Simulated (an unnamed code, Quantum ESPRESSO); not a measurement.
H, space group Cmce: Raman spectrum.

Computed with Quantum ESPRESSO 8.0 development, patched: DFT LDA, scalar-relativistic, plane waves, PseudoDojo norm-conserving pseudopotentials. Settings: cutoff 74 Ry, 8×8×6 k-mesh, fixed occupations, acoustic sum rule “crystal”.

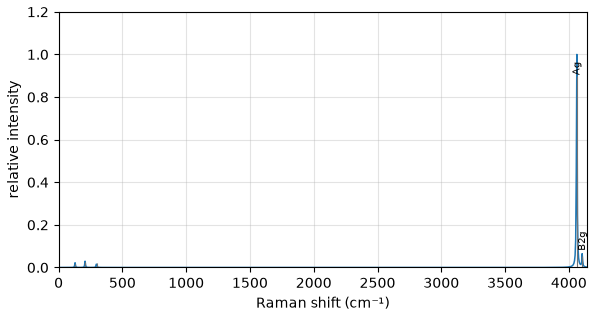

The Raman spectrum, broadened with Lorentzians of width 6 cm⁻¹; bars mark the lines.

**Question.** What does this show?

The strongest Raman line lies at 4062 cm⁻¹ (Ag), followed by 4105 (B2g). 4 atoms give 9 optical modes at Γ; symmetry groups them and decides which can show, and 5 distinct lines are stronger than 1 % of the strongest. The crystal has an inversion centre, so only even (g) modes are Raman active.

Degenerate modes summed. Raman lines, with heights relative to the strongest:

```csv
position (cm⁻¹),label,"Raman activity, relative"
129,B1g,2.0
208,Ag,2.7
271,Au,0.0
285,B1u,0.0
297,B3g,2.2
342,B3u,0.0
376,B2g,0.0
4062,Ag,100
4105,B2g,5.8
```

Wall times in the study that this comes from, which may hold more runs than are used here (LDA, H, 4 atoms, k-mesh 8×8×6, cutoff 74 Ry), on shared hosts:

| program | run | hardware | wall time |
| --- | --- | --- | --- |
| Quantum ESPRESSO's pw.x | SCF | 2 MPI ranks of Intel Xeon Platinum 8375C at 2.90GHz (Ice Lake) | 4.7 s |
| Quantum ESPRESSO's ph.x | phonons by linear response | 2 MPI ranks of Intel Xeon Platinum 8375C at 2.90GHz (Ice Lake) | 2 min |
| Quantum ESPRESSO's dynmat.x | zone-centre modes, IR and Raman | 1 thread of Intel Xeon Platinum 8375C at 2.90GHz (Ice Lake) | 0.58 s |

Each time is that of one step. Some steps read the files of earlier runs, which need not all be listed here.

[Host names and launcher messages were left out of these logs when they were recorded.]

[Logs are printed without paths, hosts, clocks, repeated set-up lines and the standing remarks that a program may print on its own settings, such as how far it seeks lower states.]

[Hosts, paths, dates, database ids (printed as entryN), source tags and the programs' standing remarks are cut or masked in the printed files.]
